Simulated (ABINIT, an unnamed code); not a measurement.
## Tm: heat capacity C_V against temperature, fitted and tested on a withheld row

System: Tm, 2 Tm in the cell, space group P6_3/mmc. Cell as run: a = 3.485, b = 3.485, c = 5.435 Å, angles 90.0, 90.0, 120.0°, 2 atoms.

Method: DFT PBEsol, scalar-relativistic, plane waves, PseudoDojo norm-conserving, 4f in core pseudopotentials (the lanthanide files made for PBE) (ABINIT 10.8.3). Settings shared by all rows: cutoff 21 Ha, 9×9×6 k-mesh, nonlocal form Legendre, Gaussian occupations, smearing width 0.01 Ha, 3×3×2 q-mesh, DOS mesh 15×15×8. The files freeze the 4f shell of Tm into the core, so its moment is left out. The base run prints -2.8 GPa, mostly the error of a finite basis; the relaxation, with a smoothed and higher cutoff, had brought the cell to rest. An error of this size shows a cutoff that is short for these files. These are harmonic frequencies at zero temperature: anharmonic shifts and linewidths and thermal expansion are left out. Spin-orbit coupling is left out, which can matter for the heavy elements here. The 4f electrons are frozen in the core as for a trivalent ion, in files made for PBE, so their moments and any magnetic order are left out. The cutoff lies under the value recommended for these files.

Harmonic thermodynamic functions per atom, summed over the density of states scaled to three modes an atom; melting is ignored.

Computed values, one withheld:

```csv
temperature (K),heat capacity C_V (J/mol-atom/K)
0,0.00
50,16.04
100,22.14
200,24.20
300,24.61
400,24.75
500,24.82
600,24.86
700,24.88
800,24.90
900,24.91
1000,?
```

**Question.** What heat capacity C_V should the row at temperature = 1000 K hold? Fit a suitable law to the other rows.

**Law.** At high temperature the harmonic heat capacity approaches 3R as C_V = 3R (1 − Θ²/20T² + b/T⁴), a parabola in 1/T², with Θ the second-moment Debye temperature. Only rows above 0.85 × 3R are used. In symbols, C_V = c0 + c1 w + c2 w², w = 10⁴/T², with heat capacity C_V in J/mol-atom/K.

**Fit.** Least squares on 9 rows gives c0 = 24.9439, c1 = -3.0394 and c2 = 0.23561.

```csv
temperature (K),w,computed,fit,computed − fit
100,1,22.14,22.140,0.000
200,0.25,24.20,24.199,0.001
300,0.11111,24.61,24.609,0.001
400,0.0625,24.75,24.755,-0.005
500,0.04,24.82,24.823,-0.003
600,0.027778,24.86,24.860,0.000
700,0.020408,24.88,24.882,-0.002
800,0.015625,24.90,24.896,0.004
900,0.012346,24.91,24.906,0.004
```

The intercept, 24.94, stands against 3R = 24.94 J/(mol K). From the linear term, Θ = √(−20 × 10⁴ c1 / c0) = 156 K.

**Prediction.** At temperature = 1000 K, w = 0.01, so the law predicts 24.914 J/mol-atom/K. The computed value is 24.91 J/mol-atom/K, within one unit of its last digit of the prediction. The row lies beyond the fitted rows, so this is an extrapolation. The miss is of the size of the rounding of the printed values.

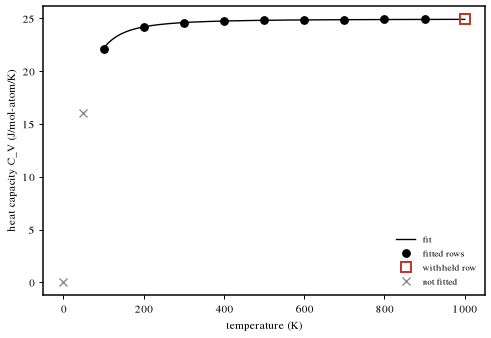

The rows, the fitted law and the withheld row.

Wall times in the study that this comes from, which may hold more runs than are used here (ABINIT, PBEsol, Tm, 2 atoms, k-mesh 9×9×6, cutoff 21 Ha), on shared hosts:

| run | q-mesh | hardware | wall time |
| --- | --- | --- | --- |
| single point | – | 4 MPI ranks of Arm Neoverse V1 | 18 s |
| phonons by linear response | 3×3×2 | 4 MPI ranks of Arm Neoverse V1 | 25 min |
| phonon density of states | 3×3×2 | 1 thread of Arm Neoverse V1 | 0.55 s |

Each time is that of one step. Some steps read the files of earlier runs, which need not all be listed here.

[Host names and launcher messages were left out of these logs when they were recorded.]

[Logs are printed without paths, hosts, clocks, repeated set-up lines and the standing remarks that a program may print on its own settings, such as how far it seeks lower states.]

[Hosts, paths, dates, database ids (printed as entryN), source tags and the programs' standing remarks are cut or masked in the printed files.]
